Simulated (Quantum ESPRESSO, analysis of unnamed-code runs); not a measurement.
## Vibrations at H_i in Sr2SnO4 (Cmce) from displaced atoms (Quantum ESPRESSO)

Aim: the highest vibrational modes at H_i in Sr2SnO4 (Cmce), charge +1, from forces under small displacements. Model: a cell of 56 host atoms with 1 H put in.

Method: Quantum ESPRESSO plane-wave DFT, PBEsol, GBRV 1.5 PBEsol potentials; relaxation and finite-displacement force constants of a defect supercell, in Quantum ESPRESSO 7.5.

## Step 1: Set-up

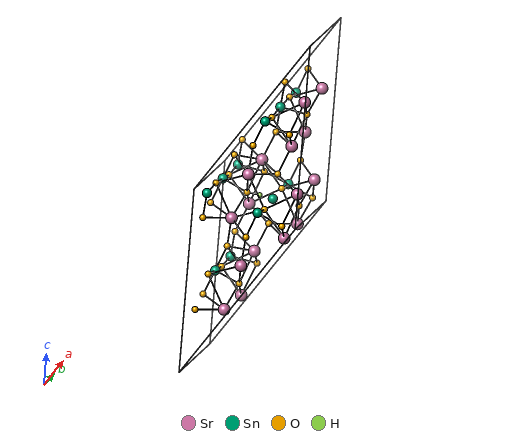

The starting structure, seen slightly off an axis (strontium pink, tin teal, oxygen orange, hydrogen green). H lies hidden behind other atoms in this view. Some periodic images of atoms are drawn too.

The cell holds 57 atoms: 16 Sr, 8 Sn, 32 O and 1 H. Its edges and angles: a = 13.691 Å, b = 8.157 Å, c = 13.635 Å, α = 73.0°, β = 34.7°, γ = 72.3°. It derives from Sr2SnO4. Nearest the centre at fractional (0.371, 0.504, 0.621): H57 at 0.01 Å, O42 at 1.01 Å, Sn24 at 1.01 Å, O49 at 2.27 Å, O36 at 2.29 Å, O48 at 2.32 Å, O37 at 2.32 Å, Sr10 at 2.86 Å. The cell carries charge +1.

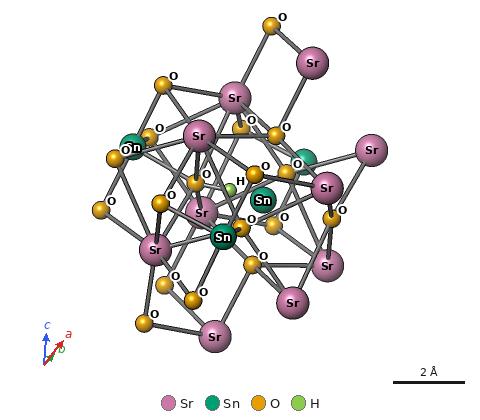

The atoms within 5 Å of the centre.

The host's cell was relaxed beforehand at this level; the supercell's shortest repeat is 8.2 Å, and it is sampled at the zone centre.

## Step 2: Relaxation

Harmonic modes want a structure without forces; the start is slightly displaced and has no symmetry.

File pw.in:

```
&CONTROL
  calculation = 'relax'
  prefix = 'pwscf'
  outdir = './tmp'
  pseudo_dir = './pseudo'
  tprnfor = .true.
  disk_io = 'low'
  nstep = 90
  forc_conv_thr = 0.00047
  etot_conv_thr = 0.0001
/
&SYSTEM
  ibrav = 0
  A = 13.69144481
  nat = 57
  ntyp = 4
  ecutwfc = 45
  ecutrho = 360
  nbnd = 240
  occupations = 'smearing'
  smearing = 'fd'
  degauss = 0.00073499
  tot_charge = 1
  nosym = .true.
/
&ELECTRONS
  conv_thr = 6d-08
  electron_maxstep = 100
  mixing_beta = 0.5
/
&IONS
  ion_dynamics = 'bfgs'
/
ATOMIC_SPECIES
Sr    87.6200 sr_pbesol_v1.uspp.F.UPF
Sn   118.7100 sn_pbesol_v1.4.uspp.F.UPF
O     15.9990 o_pbesol_v1.2.uspp.F.UPF
H      1.0080 h_pbesol_v1.4.uspp.F.UPF
CELL_PARAMETERS alat
   0.0000000000    0.9046739016    0.4261046018
   0.4163768785    0.0000000000    0.4261046018
   0.4163768785    0.9046739016    0.0000000000
ATOMIC_POSITIONS alat
Sr     0.2081897891    0.5856515273    0.2191030438
Sr     0.4154011707    1.0371630543    0.2183169595
Sr     0.4164427724    1.0391294860    0.6449687351
Sr     0.6238855433    1.4905347894    0.6458989804
Sr     0.2083039305    0.3183302751    0.2066691719
Sr     0.4171386372    0.7702139357    0.2061998672
Sr     0.4142939491    0.7702738383    0.6307880630
Sr     0.6243077600    1.2226349917    0.6331030116
Sr     0.4165486110    0.3191448800    0.4296983850
Sr     0.6239751395    0.7716334912    0.4325798216
Sr     0.2065120613    0.7711632133    0.4313836425
Sr     0.4154907369    1.2251858721    0.4315709687
Sr     0.4163412486    0.5862931399    0.4191141425
Sr     0.6244429399    1.0377821973    0.4198233980
Sr     0.2068462991    1.0377445929    0.4212422128
Sr     0.4146818660    1.4909396443    0.4198842816
Sn     0.2074856605    0.0021916057    0.2138874133
Sn     0.4150629680    0.4524185889    0.2136841074
Sn    -0.0002068249    0.4530851300    0.2129794262
Sn     0.2089194588    0.9062499105    0.2123120624
Sn     0.0002225535   -0.0005075880    0.0001394320
Sn     0.2068877790    0.4517022827   -0.0002149473
Sn     0.2091731022    0.4535916270    0.4246545782
Sn     0.4155062885    0.9053826326    0.4239217571
O      0.2076810021    0.7562423396    0.1902332897
O      0.4171321720    1.2083273888    0.1884523335
O      0.4161027708    1.2103550157    0.6144918044
O      0.6242326132    1.6614091140    0.6148284246
O      0.2079722997    0.1471044331    0.2372358432
O      0.4158909022    0.6019395077    0.2379639731
O      0.4163504274    0.6013941890    0.6629807151
O      0.6257180007    1.0529929629    0.6639922065
O      0.4149626086    0.1487047908    0.4000588831
O      0.6223354630    0.6003283505    0.4009224989
O      0.2083681713    0.6031212262    0.4009972220
O      0.4156933017    1.0532239138    0.4024485697
O      0.4161836125    0.7561233127    0.4510703673
O      0.6251349154    1.2075534065    0.4502140177
O      0.2082270986    1.2075306089    0.4505854399
O      0.4154369231    1.6620877980    0.4505119343
O      0.3123805008    0.4323568055    0.3194485054
O      0.5182824179    0.8841017307    0.3199759694
O      0.1017622155    0.8862687949    0.3176654723
O      0.3131117224    1.3367519177    0.3204318942
O      0.1042376865    0.0176489121    0.1078946861
O      0.3138621567    0.4715974861    0.1062260547
O      0.3121075127    0.4706012281    0.5338343360
O      0.5198763195    0.9239504482    0.5317616367
O      0.3115967491    0.8839414287    0.3209556646
O      0.5203022837    1.3387364621    0.3195930494
O      0.5197103272    1.3373203147    0.7450692781
O      0.7286682572    1.7896040408    0.7453544664
O      0.5189607666    0.4707856204    0.5344428957
O      0.7279241513    0.9228516927    0.5330003183
O      0.3138244306    0.9224135389    0.5324023009
O      0.5197786374    1.3744141536    0.5334359192
H      0.4683983038    0.8970859648    0.3720173132
K_POINTS gamma
```

The run is started by

```console
$ OMP_NUM_THREADS=1 mpirun -n 4 pw.x -in pw.in > pw.out
```

Output:

```text
[shortened: banners, details of potentials and solvers, and blank lines are left out]
     gamma-point specific algorithms are used
     one sub-group per band group will be used
     scalapack distributed-memory algorithm (size of sub-group:  2*  2 procs)
     bravais-lattice index     =            0
     lattice parameter (alat)  =      25.8731  a.u.
     unit-cell volume          =    5559.9301 (a.u.)^3
     number of atoms/cell      =           57
     number of atomic types    =            4
     number of electrons       =       464.00
     number of Kohn-Sham states=          240
     kinetic-energy cutoff     =      45.0000  Ry
     charge density cutoff     =     360.0000  Ry
     scf convergence threshold =      6.0E-08
     mixing beta               =       0.5000
     number of iterations used =            8  plain     mixing
     energy convergence thresh.=      1.0E-04
     force convergence thresh. =      4.7E-04
     Exchange-correlation= SLA  PW   PSX  PSC
                           (   1   4  10   8   0   0   0)
     nstep                     =           90
     crystal axes: (cart. coord. in units of alat)
               a(1) = (   0.000000   0.904674   0.426105 )
               a(2) = (   0.416377   0.000000   0.426105 )
               a(3) = (   0.416377   0.904674   0.000000 )
     PseudoPot. # 1 for Sr read from file:
     sr_pbesol_v1.uspp.F.UPF
     Pseudo is Ultrasoft + core correction, Zval = 10.0
[...]
PseudoPot. # 2 for Sn read from file:
     sn_pbesol_v1.4.uspp.F.UPF
     Pseudo is Ultrasoft + core correction, Zval = 14.0
[...]
PseudoPot. # 3 for O  read from file:
     o_pbesol_v1.2.uspp.F.UPF
     Pseudo is Ultrasoft + core correction, Zval =  6.0
[...]
PseudoPot. # 4 for H  read from file:
     h_pbesol_v1.4.uspp.F.UPF
     Pseudo is Ultrasoft, Zval =  1.0
     atomic species   valence    mass     pseudopotential
     Sr               10.00    87.62000     Sr( 1.00)
     Sn               14.00   118.71000     Sn( 1.00)
     O                 6.00    15.99900     O ( 1.00)
     H                 1.00     1.00800     H ( 1.00)
     No symmetry found
     site n.     atom                  positions (alat units)
         1        Sr     tau(   1) = (   0.2081898   0.5856515   0.2191030  )
         2        Sr     tau(   2) = (   0.4154012   1.0371631   0.2183170  )
         3        Sr     tau(   3) = (   0.4164428   1.0391295   0.6449687  )
         4        Sr     tau(   4) = (   0.6238855   1.4905348   0.6458990  )
[...]
number of k points=     1  Fermi-Dirac smearing, width (Ry)=  0.0007
                       cart. coord. in units 2pi/alat
        k(    1) = (   0.0000000   0.0000000   0.0000000), wk =   2.0000000
     Dense  grid:   320700 G-vectors     FFT dimensions: ( 160,  96, 160)
     Smooth grid:   113272 G-vectors     FFT dimensions: ( 120,  72, 120)
     Check: negative core charge=   -0.000002
     starting charge     456.5073, renormalised to     464.0000
     Self-consistent Calculation
     iteration #  1     ecut=    45.00 Ry     beta= 0.50
     total energy              =   -3424.51128269 Ry
     estimated scf accuracy    <      14.76911089 Ry
     iteration #  2     ecut=    45.00 Ry     beta= 0.50
     total energy              =   -3429.19833587 Ry
     estimated scf accuracy    <       4.33762372 Ry
     iteration #  3     ecut=    45.00 Ry     beta= 0.50
     total energy              =   -3429.73261188 Ry
     estimated scf accuracy    <       0.25979729 Ry
[...]
c_bands:  2 eigenvalues not converged
[...]
estimated scf accuracy    <       0.00002510 Ry
[... 511 further cycles ...]
     iteration #  5     ecut=    45.00 Ry     beta= 0.50
     total energy              =   -3430.82862769 Ry
     estimated scf accuracy    <          9.7E-09 Ry
     iteration #  6     ecut=    45.00 Ry     beta= 0.50
     total energy              =   -3430.82862770 Ry
     estimated scf accuracy    <          1.4E-09 Ry
     iteration #  7     ecut=    45.00 Ry     beta= 0.50
     End of self-consistent calculation
          k = 0.0000 0.0000 0.0000 ( 14181 PWs)   bands (ev):
   -23.7619 -23.7412 -23.7146 -23.6756 -23.6536 -23.6504 -23.6332 -23.6128
   -23.5869 -23.5644 -23.5560 -23.5477 -23.4904 -23.4642 -23.4391 -23.4234
   -12.2599 -11.9410 -11.9168 -11.7654 -11.7331 -11.6478 -11.5583 -11.5327
   -11.4785 -11.4409 -11.4344 -11.3771 -11.3063 -11.2645 -11.2022 -11.1898
[...]
the Fermi energy is     9.4029 ev
!    total energy              =   -3430.82862770 Ry
     estimated scf accuracy    <          2.6E-10 Ry
     smearing contrib. (-TS)   =       0.00000000 Ry
     internal energy E=F+TS    =   -3430.82862770 Ry
     The total energy is F=E-TS. E is the sum of the following terms:
     one-electron contribution =   -1082.03867605 Ry
     hartree contribution      =     841.53644596 Ry
     xc contribution           =    -866.81851403 Ry
     ewald contribution        =   -2323.50788358 Ry
     convergence has been achieved in   7 iterations
     Forces acting on atoms (cartesian axes, Ry/au):
     atom    1 type  1   force =     0.00005289    0.00011407    0.00016522
     atom    2 type  1   force =    -0.00002264   -0.00010440    0.00000661
     atom    3 type  1   force =    -0.00010930    0.00004787   -0.00005864
     atom    4 type  1   force =    -0.00007066    0.00006123    0.00003481
[...]
Total force =     0.001916     Total SCF correction =     0.000057
     Energy error            =      6.6E-06 Ry
     Gradient error          =      7.5E-04 Ry/Bohr
     number of scf cycles    =  64
     number of bfgs steps    =  62
     energy             old  =   -3430.8286210661 Ry
     energy             new  =   -3430.8286276960 Ry
     CASE: energy            _new < energy            _old
     new trust radius        =       0.0026356692 bohr
     new conv_thr            =       0.0000000006 Ry
ATOMIC_POSITIONS (alat)
Sr               0.2022098617        0.5812966062        0.2203551573
Sr               0.4124751485        1.0414023741        0.2090273767
Sr               0.4240941996        1.0381553504        0.6512399853
Sr               0.6180487194        1.4896060326        0.6467742110
[...]
Check: negative core charge=   -0.000002
     Self-consistent Calculation
     iteration #  1     ecut=    45.00 Ry     beta= 0.50
     total energy              =   -3430.82863166 Ry
     estimated scf accuracy    <       0.00000659 Ry
     iteration #  2     ecut=    45.00 Ry     beta= 0.50
     total energy              =   -3430.82863227 Ry
     estimated scf accuracy    <       0.00000092 Ry
     iteration #  3     ecut=    45.00 Ry     beta= 0.50
     total energy              =   -3430.82863243 Ry
     estimated scf accuracy    <       0.00000032 Ry
[...]
estimated scf accuracy    <       0.00000003 Ry
     iteration #  5     ecut=    45.00 Ry     beta= 0.50
     total energy              =   -3430.82863250 Ry
     estimated scf accuracy    <          9.2E-09 Ry
     iteration #  6     ecut=    45.00 Ry     beta= 0.50
     total energy              =   -3430.82863250 Ry
     estimated scf accuracy    <          9.3E-10 Ry
     iteration #  7     ecut=    45.00 Ry     beta= 0.50
     End of self-consistent calculation
          k = 0.0000 0.0000 0.0000 ( 14181 PWs)   bands (ev):
   -23.7616 -23.7410 -23.7150 -23.6755 -23.6535 -23.6504 -23.6333 -23.6129
   -23.5868 -23.5634 -23.5566 -23.5471 -23.4907 -23.4645 -23.4385 -23.4228
   -12.2605 -11.9414 -11.9174 -11.7657 -11.7329 -11.6476 -11.5588 -11.5325
   -11.4793 -11.4406 -11.4347 -11.3774 -11.3059 -11.2638 -11.2045 -11.1895
[...]
the Fermi energy is     9.4018 ev
!    total energy              =   -3430.82863250 Ry
     estimated scf accuracy    <          2.0E-10 Ry
     smearing contrib. (-TS)   =       0.00000000 Ry
     internal energy E=F+TS    =   -3430.82863250 Ry
     The total energy is F=E-TS. E is the sum of the following terms:
     one-electron contribution =   -1081.98608775 Ry
     hartree contribution      =     841.50941386 Ry
     xc contribution           =    -866.81800654 Ry
     ewald contribution        =   -2323.53395208 Ry
     convergence has been achieved in   7 iterations
     Forces acting on atoms (cartesian axes, Ry/au):
     atom    1 type  1   force =    -0.00003512    0.00013548    0.00020991
     atom    2 type  1   force =    -0.00001840   -0.00009988    0.00008813
     atom    3 type  1   force =    -0.00006665    0.00007151   -0.00011448
     atom    4 type  1   force =    -0.00006109   -0.00006860    0.00008609
[...]
Total force =     0.001507     Total SCF correction =     0.000042
     Energy error            =      4.8E-06 Ry
     Gradient error          =      4.0E-04 Ry/Bohr
     bfgs converged in  65 scf cycles and  63 bfgs steps
     (criteria: energy <  1.0E-04 Ry, force <  4.7E-04 Ry/Bohr)
     End of BFGS Geometry Optimization
     Final energy             =   -3430.8286324972 Ry
Begin final coordinates
ATOMIC_POSITIONS (alat)
Sr               0.2022098617        0.5812966062        0.2203551573
Sr               0.4124751485        1.0414023741        0.2090273767
Sr               0.4240941996        1.0381553504        0.6512399853
Sr               0.6180487194        1.4896060326        0.6467742110
[...]
End final coordinates
   JOB DONE.
```

Elapsed: 60 min, on 4 MPI ranks of Arm Neoverse V2, shared host; peak memory 1.9 GiB.

Relaxation path (22 of 65):

| step | energy less that of the first step (eV) |
| --- | --- |
| 0 | 0.0000 |
| 3 | -9.9280 |
| 6 | -11.3016 |
| 9 | -12.2354 |
| 12 | -12.9939 |
| 15 | -13.3200 |
| 18 | -13.4614 |
| 21 | -13.5276 |
| 24 | -13.5553 |
| 27 | -13.5651 |
| 30 | -13.5714 |
| 34 | -13.5776 |
| 37 | -13.5832 |
| 40 | -13.5926 |
| 43 | -13.6014 |
| 46 | -13.6071 |
| 49 | -13.6113 |
| 52 | -13.6145 |
| 55 | -13.6165 |
| 58 | -13.6174 |
| 61 | -13.6178 |
| 64 | -13.6181 |

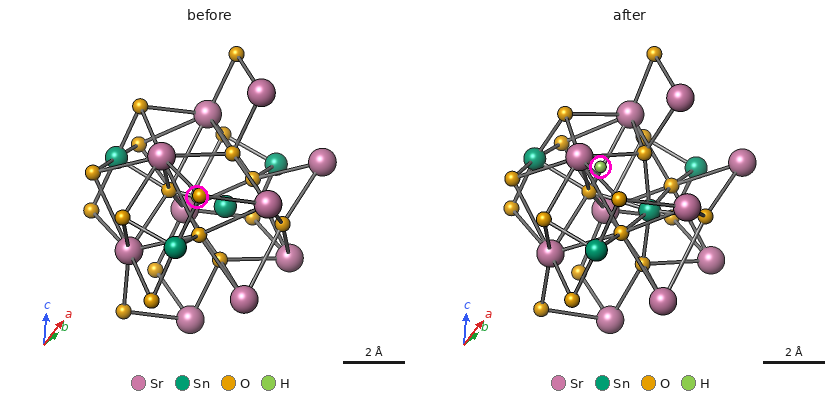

Before and after: the atoms that start within 5 Å of the centre. H57, which moves most, is ringed if it is among them. H lies hidden behind other atoms in this view.

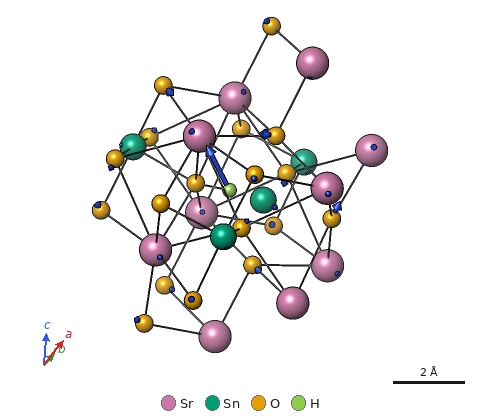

Displacements in the relaxation near the centre, scaled; the longest in the cell stands for 1.20 Å.

The atoms that moved most (Å):

| atom | dx | dy | dz | length |
| --- | --- | --- | --- | --- |
| H57 | 0.585 | 0.841 | -0.631 | 1.203 |
| O36 | 0.340 | -0.131 | -0.129 | 0.386 |
| O55 | -0.030 | 0.354 | 0.028 | 0.356 |
| O29 | -0.279 | -0.036 | 0.057 | 0.287 |
| O26 | -0.230 | 0.005 | 0.030 | 0.232 |
| O37 | -0.223 | -0.006 | 0.023 | 0.224 |
| O35 | -0.211 | -0.055 | 0.047 | 0.223 |
| O48 | -0.007 | -0.198 | 0.018 | 0.199 |

From the first step to the last the energy fell by 13.618 eV, and the largest move was 1.20 Å (H57).

(Part 1 of 2 ends here.)

[Logs are printed without paths, hosts, clocks, repeated set-up lines and the standing remarks that a program may print on its own settings, such as how far it seeks lower states.]

[Hosts, paths, dates, database ids (printed as entryN), source tags and the programs' standing remarks are cut or masked in the printed files.]
